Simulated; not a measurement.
# BaThO3 (Pm-3m): a soft mode frozen in, part 2 of 3

Aim: this structure of BaThO3 (Pm-3m) is to be tested for unstable modes, and one is followed downhill.

DFT PBEsol, scalar-relativistic, plane waves, PAW.

So far, highest frequency on the path or at a solved wavevector (cm⁻¹): step 2 (phonons on a q mesh) 813. Also lowest frequency on the path (cm⁻¹): step 2 -208.

The database entry behind the starting cell is an old determination (1934), so it need not match the best structure at ambient conditions.

### 4. The mode frozen in, largest atomic shift 0.6 Å

The atoms are moved along the unstable eigenvector, the largest shift by 0.6 Å, with the cell fixed.

input.yaml reads:

```yaml
crystal:
  lattice:
    - [4.48, 4.48, 0.0]
    - [4.48, 0.0, 4.48]
    - [4.48, 0.0, -4.48]
  atoms:
    - { symbol: Ba, position: [0.0, 0.0, 0.0] }
    - { symbol: Ba, position: [0.0, 0.5, 0.5] }
    - { symbol: Th, position: [0.5, 0.25, 0.75] }
    - { symbol: Th, position: [0.5, 0.75, 0.25] }
    - { symbol: O, position: [0.5947018011, -0.0947018011, -0.0947018011] }
    - { symbol: O, position: [0.4052981989, 0.5947018011, 0.5947018011] }
    - { symbol: O, position: [0.5, 0.0473509005, 0.4526490995] }
    - { symbol: O, position: [0.5, 0.4526490995, 0.0473509005] }
    - { symbol: O, position: [0.0, 0.4526490995, 0.0473509005] }
    - { symbol: O, position: [0.0, 0.0473509005, 0.4526490995] }
kpoints:
  mp_grid: { grid: [6, 6, 6] }
hamiltonian:
  xc: pbesol
scf:
  occupations: { method: gaussian, width: 0.02 }
output:
  forces: true
  stress: true
  eigenvalues: true
```

The run is started by

```
$ dft run input.yaml --threads 8 --pin off --max-ram 16384MiB --backend cpu --events-out ev --progress --plain --runs-dir out
```

Numbers of over 12 decimals in the logs are rounded to 6 here.

The log of the run:

```text
[...]
Crystal: 10 atoms, lattice volume = 179.831 Å³
Basis set: ecut = 420 eV, 3527 PW (Γ), exchange–correlation on 90×90×90 points (8 copies of the dense FFT grid, shifted against one another)
Bands: 50, of which v1, the nominal top of the filled ones, is band 40 counted from 1 (39 counted from 0)
Symmetry: 8 space group operations
[...]
k-points: 46 of 216
[...]
k-point 0: bands = [... 36 lower, 8.5773, 9.3985, 9.4574, 9.6716, 13.0888, 13.5243, 13.8873, 13.9841, ... 5 higher]
  k-point 1: bands = [... 36 lower, 8.5337, 9.2445, 9.2824, 9.4759, 13.3769, 13.6419, 13.9690, 13.9763, ... 5 higher]
  k-point 2: bands = [... 36 lower, 8.4580, 8.8281, 8.8790, 9.0628, 13.8223, 13.9758, 14.0196, 14.1835, ... 5 higher]
  k-point 45: bands = [... 36 lower, 8.4678, 8.8460, 9.2899, 9.3255, 14.3479, 14.3481, 14.5867, 14.6592, ... 5 higher]
[key lines of the parts left out:]
SCF converged after 8 iterations
Free energy (F): -41221.073002 eV
Fermi energy:    11.380198 eV
P = ⅓ Tr σ = 0.7128 GPa (7.128 kbar)
```

The job ended after 4.9 s (8 threads of Arm Neoverse V1, shared host; peak memory 0.86 GiB).

This step gave:

```yaml
pressure: 0.7128 GPa
gap_on_the_k_mesh: 3.417 eV
energy_from_the_undistorted_cell: -104.6 meV/atom
```

The energy, extrapolated to zero smearing, is -104.64 meV/atom against the undistorted cell.

The run ends at a pressure of 0.71 GPa, with forces up to 0.43 eV/Å.

### 5. Energy along the mode, all amplitudes (two of the runs are shown above)

An imaginary frequency means negative curvature, so the energy should fall and then rise again as anharmonic terms take over.

This step gave:

* depth at the lowest point sampled: 104.6 meV/atom
* largest atomic shift at that point: 0.6 Å

The energy from the parent by largest atomic shift:

```
largest atomic shift (Å)  energy from the parent (meV/atom)
                   0.000                                  0
                   0.040                             -0.815
                   0.080                              -3.24
                   0.140                              -9.76
                   0.220                              -23.2
                   0.320                              -45.5
                   0.450                              -77.5
                   0.600                               -105
```

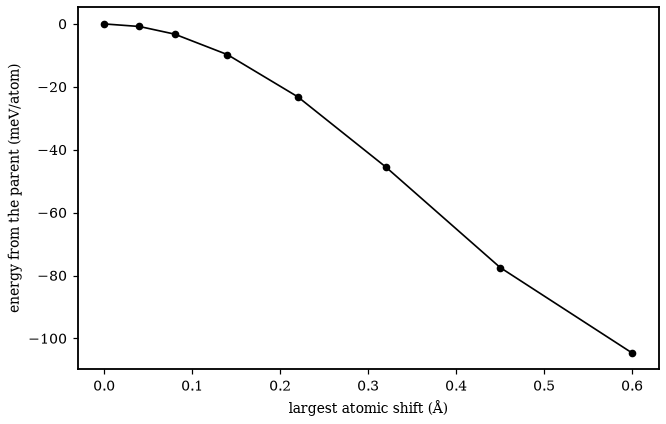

Energy from the parent, plotted against largest atomic shift.

Displacement at unit largest shift by atom:

```
atom   x (Å)   y (Å)   z (Å)   size
 Ba1   0.000   0.000   0.000  0.000
 Ba2   0.000   0.000   0.000  0.000
 Th3   0.000   0.000   0.000  0.000
 Th4   0.000   0.000   0.000  0.000
  O5  -0.707   0.707   0.000  1.000
  O6   0.707  -0.707   0.000  1.000
  O7   0.000   0.000   0.707  0.707
  O8   0.000   0.000  -0.707  0.707
  O9   0.000   0.000  -0.707  0.707
 O10   0.000   0.000   0.707  0.707
```

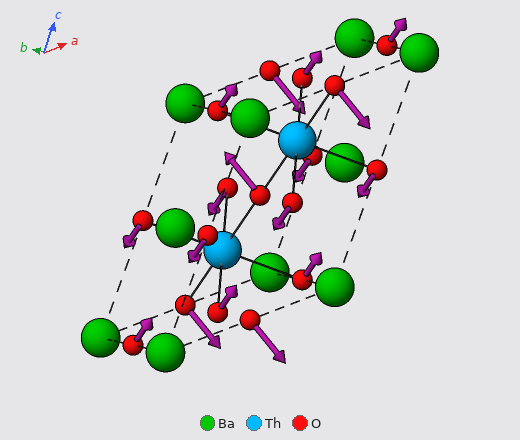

Displacement at unit largest shift as arrows, the longest 1.000 Å. Some periodic images of atoms are drawn too.

The lowest of the steps tried is the last one, at 0.6 Å, 105 meV/atom below the parent; the bottom of the well need not coincide with a step.

### 6. Relaxation from the frozen mode

Starting from the lowest point found, the atoms and the shape of the cell are let go at fixed volume.

input.yaml, as its differences from that of step 4:

```diff
@@ -21,3 +21,3 @@
 scf:
-  occupations: { method: gaussian, width: 0.02 }
+  occupations: { method: fixed }
 output:
@@ -26 +26,10 @@
   eigenvalues: true
+  write_density: true
+  write_potential: true
+  elf: true
+  volumetric_format: npy
+relax:
+  adjacent_minimum: "off"
+  f_tol: 0.002
+  max_steps: 120
+  cell: { stress_tol: 0.03, fix: [volume] }
```

The log of the run:

```text
[...]
Crystal: 10 atoms, lattice volume = 179.831 Å³
Basis set: ecut = 420 eV, 3527 PW (Γ), exchange–correlation on 90×90×90 points (8 copies of the dense FFT grid, shifted against one another)
Bands: 50, of which v1, the nominal top of the filled ones, is band 40 counted from 1 (39 counted from 0)
Symmetry: 8 space group operations
[...]
k-points: 46 of 216
[...]
SCF iter   1: F=—  HF=-41221.160397 eV  |F-HF|=—  |Δ(HF+E_count)|=         —  Δρ=1.58e-2  dr2=4.05e-1  ethr=1.77e-3  ⟨swp⟩=7.4  Hψ=10119  notcnv=0  defer=332
[...]
SCF iter   8: F=-41221.073002 eV  HF=-41221.073002 eV  |F-HF|=6.14e-9  |Δ(HF+E_count)|=   1.87e-7  Δρ=1.77e-6  dr2=7.02e-9  ethr=1.25e-10  ⟨swp⟩=25.1  Hψ=24678  notcnv=0
SCF 1 converged in 8 iterations: F = -41221.073002 eV  dr2 = 7.02e-9
[...]
relax step   1: F+E_penalty+E_count = -41221.07300197 eV  Δ(F+E_penalty+E_count) = +0.000e0 eV  max|allowed force component| = 3.110e-1 eV/Å  Δτ_max = 0.0000 Å  P = +0.713 GPa  Ω = 179.831 Å³  fix = [volume]  reactions: volume +0.713 GPa  (8 SCF iters, dr2 threshold 1.00e-7 eV, accepted)
Basis set: ecut = 420 eV, 3511 PW (Γ), exchange–correlation on 90×90×90 points (8 copies of the dense FFT grid, shifted against one another)
[...]
iter 1 solved again at ethr=8.14e-4 eV; its pass at ethr=3.10e-3 eV (dr2=6.51e-1 eV) is discarded
[...]
SCF iter   8: F=-41221.137448 eV  HF=-41221.137448 eV  |F-HF|=4.74e-8  |Δ(HF+E_count)|=   1.54e-6  Δρ=5.63e-6  dr2=7.38e-8  ethr=1.25e-9  ⟨swp⟩=27.8  Hψ=27211  notcnv=0
SCF 2 converged in 8 iterations: F = -41221.137448 eV  dr2 = 7.38e-8
  Residual-converged pass: ⟨swp⟩=1.0  Hψ=2487  notcnv=0  max |occ|·‖R‖ = 7.0e-9 eV (tolerance 1.0e-8 eV)  dr2=7.38e-8  dr2_onsite=1.37e-9  max |Δocc| = 0.0e0
relax step   2: F+E_penalty+E_count = -41221.13744827 eV  Δ(F+E_penalty+E_count) = -6.445e-2 eV  max|allowed force component| = 4.352e-1 eV/Å  Δτ_max = 0.1963 Å  P = -0.502 GPa  Ω = 179.831 Å³  energy of the carried Pulay correction = -8.355e-17 eV  fix = [volume]  reactions: volume -0.502 GPa  (8 SCF iters, dr2 threshold 1.00e-6 eV, accepted)
Basis set: ecut = 420 eV, 3495 PW (Γ), exchange–correlation on 90×90×90 points (8 copies of the dense FFT grid, shifted against one another)
[...]
SCF iter   7: F=-41221.180619 eV  HF=-41221.180619 eV  |F-HF|=2.57e-7  |Δ(HF+E_count)|=   1.06e-6  Δρ=2.10e-5  dr2=7.16e-7  ethr=1.25e-9  ⟨swp⟩=24.1  Hψ=27383  notcnv=0
SCF 3 converged in 7 iterations: F = -41221.180619 eV  dr2 = 7.16e-7
relax step   3: F+E_penalty+E_count = -41221.18061856 eV  Δ(F+E_penalty+E_count) = -4.317e-2 eV  max|allowed force component| = 2.497e-1 eV/Å  Δτ_max = 0.1031 Å  P = -0.885 GPa  Ω = 179.831 Å³  energy of the carried Pulay correction = +1.671e-16 eV  fix = [volume]  reactions: volume -0.885 GPa  (7 SCF iters, dr2 threshold 1.00e-6 eV, accepted)
[...]
relax step   4: F+E_penalty+E_count = -41221.21013739 eV  Δ(F+E_penalty+E_count) = -2.952e-2 eV  max|allowed force component| = 3.239e-2 eV/Å  Δτ_max = 0.0495 Å  P = -0.532 GPa  Ω = 179.831 Å³  energy of the carried Pulay correction = -8.355e-17 eV  fix = [volume]  reactions: volume -0.532 GPa  (6 SCF iters, dr2 threshold 1.00e-6 eV, accepted)
[...]
relax step   5: F+E_penalty+E_count = -41221.21094798 eV  Δ(F+E_penalty+E_count) = -8.106e-4 eV  max|allowed force component| = 1.126e-2 eV/Å  Δτ_max = 0.0068 Å  P = -0.615 GPa  Ω = 179.831 Å³  fix = [volume]  reactions: volume -0.615 GPa  (6 SCF iters, dr2 threshold 1.05e-7 eV, accepted)
[...]
relax step   6: F+E_penalty+E_count = -41221.21101580 eV  Δ(F+E_penalty+E_count) = -6.782e-5 eV  max|allowed force component| = 3.919e-3 eV/Å  Δτ_max = 0.0031 Å  P = -0.648 GPa  Ω = 179.831 Å³  fix = [volume]  reactions: volume -0.648 GPa  (7 SCF iters, dr2 threshold 7.92e-9 eV, accepted)
[...]
relax step   7: F+E_penalty+E_count = -41221.21102474 eV  Δ(F+E_penalty+E_count) = -8.937e-6 eV  max|allowed force component| = 9.313e-5 eV/Å  Δτ_max = 0.0006 Å  P = -0.641 GPa  Ω = 179.831 Å³  energy of the carried Pulay correction = +1.671e-16 eV  fix = [volume]  reactions: volume -0.641 GPa  (5 SCF iters, dr2 threshold 9.60e-10 eV, accepted)
[...]
SCF iter   6: F=-41221.211491 eV  HF=-41221.211491 eV  |F-HF|=7.28e-12  |Δ(HF+E_count)|=  7.28e-11  Δρ=3.37e-8  dr2=2.52e-12  ethr=1.00e-12  ⟨swp⟩=20.9  Hψ=19126  notcnv=0
SCF 8 converged in 6 iterations: F = -41221.211491 eV  dr2 = 2.52e-12
relax step   8: F+E_penalty+E_count = -41221.21149073 eV  Δ(F+E_penalty+E_count) = -4.660e-4 eV  max|allowed force component| = 1.685e-4 eV/Å  Δτ_max = 0.0000 Å  P = -0.647 GPa  Ω = 179.831 Å³  fix = [volume]  reactions: volume -0.647 GPa  stress off target by 2.92e-2 GPa on what of the cell is left free  SCF on the basis re-selected at this cell (its energy is not comparable with the rows above)  (6 SCF iters)
basis re-selected at this cell: Δ(F+E_penalty+E_count) = -4.660e-4 eV, ΔP = -0.006 GPa vs the last step (what re-selecting the basis moved, of the pressure what is left beyond the Pulay correction that the steps carried, after the strain that the cell walked since its last selection, with what the two solves' SCF thresholds leave and, on support functions, any second-order correction that the steps lacked; it is no m [...]
SCF converged after 6 iterations
Free energy (F): -41221.211491 eV
[...]
Internal energy: -41221.211491 eV  (E = F + TS)
E sigma→0 (E₀):  -41221.211491 eV
Fermi energy:    9.449778 eV
[...]
--- Forces (eV/Å), atoms counted from 1 ---
  atom   1  Ba    -0.00005568     0.00005568     0.00000000
  atom   2  Ba     0.00005568    -0.00005568     0.00000000
  atom   3  Th    -0.00000000     0.00000000    -0.00000000
  atom   4  Th    -0.00000000     0.00000000     0.00000000
  atom   5  O     -0.00016854     0.00016854     0.00000000
  atom   6  O      0.00016854    -0.00016854     0.00000000
  atom   7  O      0.00000000     0.00000000    -0.00014681
  atom   8  O     -0.00000000     0.00000000     0.00014681
  atom   9  O      0.00000000     0.00000000     0.00014681
  atom  10  O      0.00000000     0.00000000    -0.00014681
  max |Σ_I F_I| component: 1.73e-18 eV/Å
--- Stress (GPa, compression-positive) ---
       -0.632726      -0.007051       0.000000
       -0.007051      -0.632726       0.000000
        0.000000       0.000000      -0.676488
  P = ⅓ Tr σ = -0.6473 GPa (-6.473 kbar)
--- Band table (eV; the first three rows and the last of 46) ---
  k-point 0: bands = [... 36 lower, 8.3355, 9.1670, 9.3547, 9.4498, 13.0216, 13.6131, 13.9564, 13.9718, ... 6 higher]
  k-point 1: bands = [... 36 lower, 8.3629, 9.0439, 9.1919, 9.3013, 13.2831, 13.7291, 13.9130, 14.0611, ... 6 higher]
  k-point 2: bands = [... 36 lower, 8.4015, 8.7806, 8.7993, 9.0296, 13.7085, 13.9540, 14.0592, 14.0718, ... 6 higher]
  k-point 45: bands = [... 36 lower, 8.4683, 8.8130, 9.0528, 9.0646, 14.1952, 14.2003, 14.4251, 14.5368, ... 6 higher]
--- Relaxed structure (7 steps of the walk, 7 accepted, 1 SCFs on fresh bases) ---
  F+E_penalty+E_count = -41221.21149073 eV   max|allowed force component| = 1.685e-4 eV/Å   (the final SCF, on the basis selected at the relaxed cell)
  cell:  # Å, volume = 179.8308 Å³
    - [4.480289, 4.480289, 0.0]
    - [4.490740, -0.010451, 4.458621]
    - [4.490740, -0.010451, -4.458621]
  atoms:
    - { symbol: Ba, position: [-0.017052, 0.017052, 0.017052] }
    - { symbol: Ba, position: [0.017052, 0.482948, 0.482948] }
    - { symbol: Th, position: [0.5, 0.25, 0.75] }
    - { symbol: Th, position: [0.5, 0.75, 0.25] }
    - { symbol: O, position: [0.603049, -0.103049, -0.103049] }
    - { symbol: O, position: [0.396951, 0.603049, 0.603049] }
    - { symbol: O, position: [0.5, 0.059641, 0.440359] }
    - { symbol: O, position: [0.5, 0.440359, 0.059641] }
    - { symbol: O, position: [4.336808689942018e-19, 0.440359, 0.059641] }
    - { symbol: O, position: [4.336808689942018e-19, 0.059641, 0.440359] }
```

The job ended after 42 s (8 threads; peak memory 0.94 GiB; 5.4 min of CPU time).

Step by step:

```
step  energy less that of the first step (eV)  largest force component (eV/Å)  pressure (GPa)  volume (Å³)
   1                                   0.0000                          0.3110            0.71       179.83
   2                                  -0.0644                          0.4352           -0.50       179.83
   3                                  -0.1076                          0.2497           -0.88       179.83
   4                                  -0.1371                          0.0324           -0.53       179.83
   5                                  -0.1379                          0.0113           -0.61       179.83
   6                                  -0.1380                          0.0039           -0.65       179.83
   7                                  -0.1380                          0.0001           -0.64       179.83
  8*                                  -0.1385                          0.0002           -0.65       179.83
```

Relaxation steps marked * repeat the geometry before them on a plane-wave basis chosen anew for their cell, so energy and pressure can jump there.

Forces are held to the 8 operations that the run works with; a distortion that breaks them can't arise in this run.

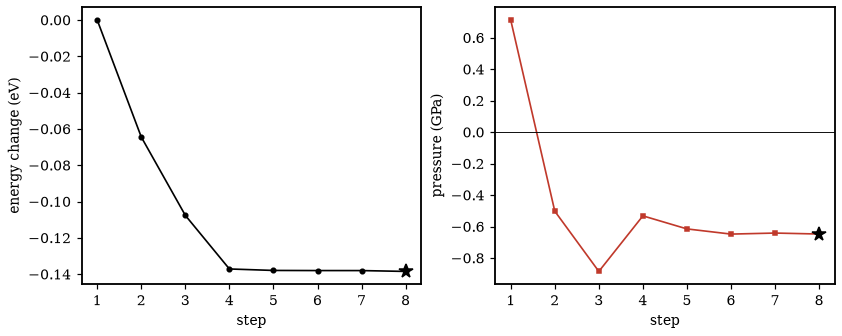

Energy and pressure along the relaxation. Stars mark steps on a basis chosen anew.

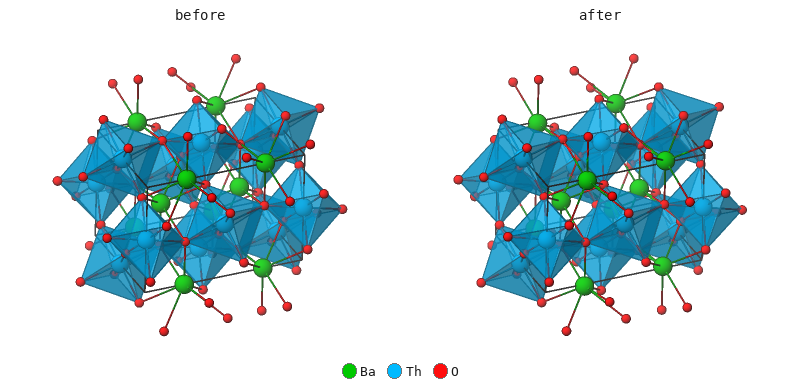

The structure before and after the relaxation, drawn at the same scale.

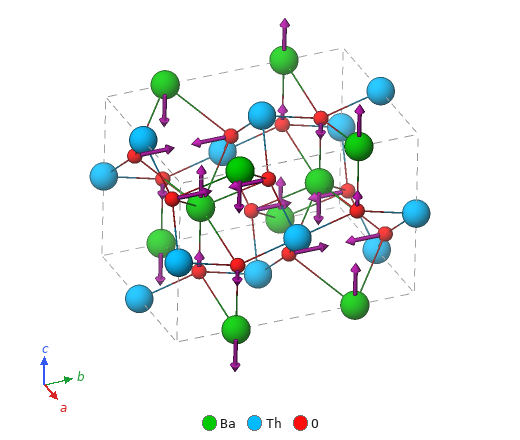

Displacements in the relaxation, exaggerated, measured against the changing cell; the longest in the cell stands for 0.11 Å. Some periodic images of atoms are drawn too.

```
conventional cell, symmetrised  before  after  change
                         a (Å)   6.336  6.336  +0.0 %
                         b (Å)   8.960  8.917  -0.5 %
                         c (Å)   6.336  6.366  +0.5 %
              volume (Å³/atom)   17.98  17.98  +0.0 %
```

The atoms that moved most (Å, as changes of fractional coordinates times the final cell):

```
atom      dx      dy      dz  length
  O8   0.000   0.000  -0.110   0.110
  O7   0.000   0.000   0.110   0.110
  O9   0.000   0.000  -0.110   0.110
 O10   0.000   0.000   0.110   0.110
 Ba2  -0.077   0.077   0.000   0.109
 Ba1   0.077  -0.077   0.000   0.109
  O6   0.038  -0.038   0.000   0.053
  O5  -0.038   0.038   0.000   0.053
```

Numbers from this step:

```
pressure          : -0.6473 GPa
gap on the k-mesh : 3.572 eV
```

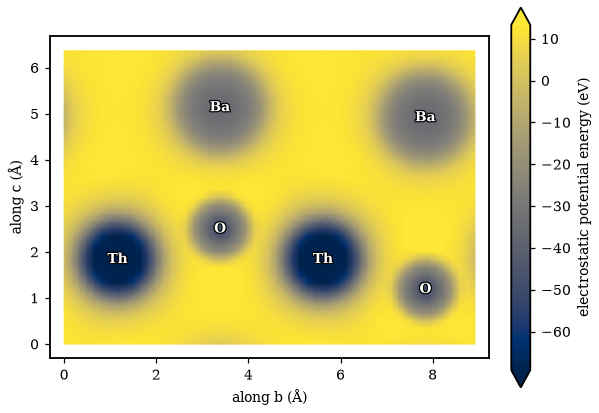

Electrostatic potential energy in the bc plane of the conventional cell at fractional x = 0.000, with atoms of Ba and Th and O within 0.2 Å of it. With pseudopotentials it is smooth inside the atoms' cores, unlike the true potential. The map starts off the cell's origin, so that atoms lie inside it.

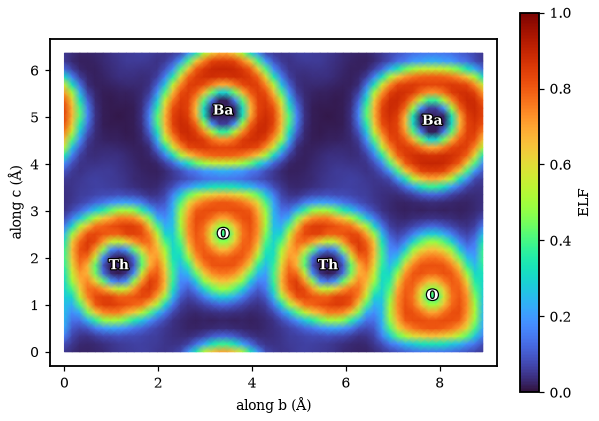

ELF in the bc plane of the conventional cell at fractional x = 0.000, with atoms of Ba and Th and O within 0.2 Å of it. It is the smooth field of the valence electrons, not physical close to the nuclei. The map starts off the cell's origin, so that atoms lie inside it.

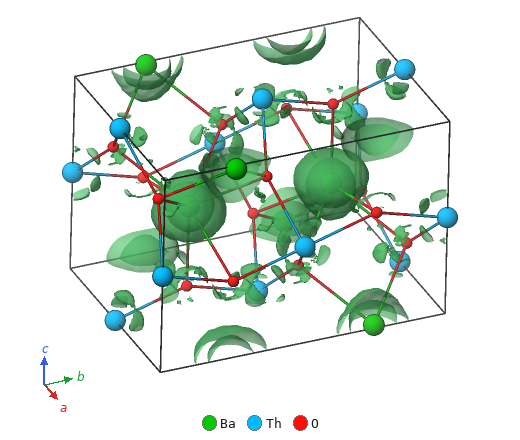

Surface of ELF = 0.82.

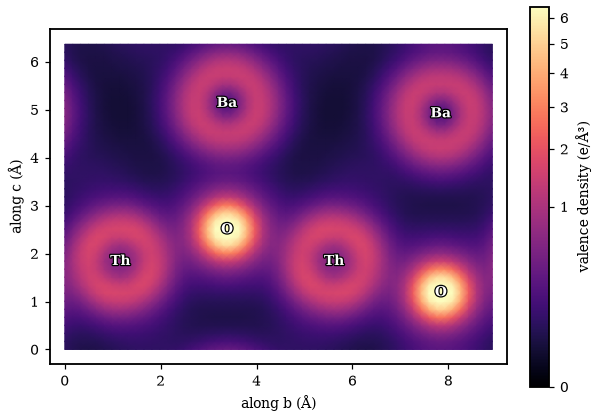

Valence density in the bc plane of the conventional cell at fractional x = 0.000, with atoms of Ba and Th and O within 0.2 Å of it. It is the smooth field of the valence electrons, not physical close to the nuclei. The map starts off the cell's origin, so that atoms lie inside it. The colour scale is stretched toward low values.

The distorted start has space group Imma; the relaxation ends in Imma.

### 7. The new phase in its own primitive cell

The relaxed structure is symmetrised, reduced to its primitive cell and relaxed tightly, as its phonons need.

input.yaml reads:

```yaml
crystal:
  lattice:
    - [-3.1680427086, 4.4586208449, 3.1828229178]
    - [3.1680427086, -4.4586208449, 3.1828229178]
    - [3.1680427086, 4.4586208449, -3.1828229178]
  atoms:
    - { symbol: Ba, position: [0.7670523262, 0.0170523262, 0.75] }
    - { symbol: Ba, position: [0.2329476738, 0.9829476738, 0.25] }
    - { symbol: Th, position: [0.5, 0.5, 0.0] }
    - { symbol: Th, position: [0.0, 0.5, 0.5] }
    - { symbol: O, position: [0.6469514887, 0.3969514887, 0.25] }
    - { symbol: O, position: [0.3530485113, 0.6030485113, 0.75] }
    - { symbol: O, position: [0.1903586659, 0.5, 0.1903586659] }
    - { symbol: O, position: [0.8096413341, 0.5, 0.8096413341] }
    - { symbol: O, position: [0.8096413341, 0.0, 0.3096413341] }
    - { symbol: O, position: [0.1903586659, 0.0, 0.6903586659] }
kpoints:
  mp_grid: { grid: [6, 6, 6] }
hamiltonian:
  xc: pbesol
scf:
  occupations: { method: fixed }
output:
  forces: true
  stress: true
  eigenvalues: true
relax:
  adjacent_minimum: "off"
  f_tol: 0.001
  max_steps: 60
  cell: { stress_tol: 0.01, fix: [volume] }
```

The log of the run:

```text
[...]
Crystal: 10 atoms, lattice volume = 179.831 Å³
Basis set: ecut = 420 eV, 3503 PW (Γ), exchange–correlation on 90×90×90 points (8 copies of the dense FFT grid, shifted against one another)
Bands: 50, of which v1, the nominal top of the filled ones, is band 40 counted from 1 (39 counted from 0)
Symmetry: 8 space group operations
[...]
k-points: 46 of 216
[...]
- { symbol: Th, position: [0.500000, 0.500000, 0] }
    - { symbol: Th, position: [0, 0.5, 0.5] }
    - { symbol: O, position: [0.646902, 0.396902, 0.250000] }
    - { symbol: O, position: [0.353098, 0.603098, 0.75] }
    - { symbol: O, position: [0.190370, 0.5, 0.190370] }
    - { symbol: O, position: [0.809630, 0.5, 0.809630] }
    - { symbol: O, position: [0.809630, 5.551115123125783e-17, 0.309630] }
    - { symbol: O, position: [0.190370, 0.0, 0.690370] }
[key lines of the parts left out:]
SCF converged after 5 iterations
Free energy (F): -41221.211504 eV
Fermi energy:    9.449498 eV
P = ⅓ Tr σ = -0.6510 GPa (-6.510 kbar)
```

Run time: 29 s. Hardware: 8 threads; peak memory 0.89 GiB; 3.8 min of CPU time.

Little changed from the start: no atom moved by 0.005 Å and no cell edge by 0.1 %.

Numbers from this step:

```yaml
pressure: -0.6510 GPa
direct_gap_on_mesh: 3.572 eV
```

The largest force component left is 0.040 meV/Å. The volume is held at 17.98 Å³/atom, so a pressure of -0.65 GPa remains at this level.

(Continued in part 3 of 3.)

[Logs are printed without paths, hosts, clocks, repeated set-up lines and the standing remarks that a program may print on its own settings, such as how far it seeks lower states.]

[Hosts, paths, dates, database ids (printed as entryN), source tags and the programs' standing remarks are cut or masked in the printed files.]
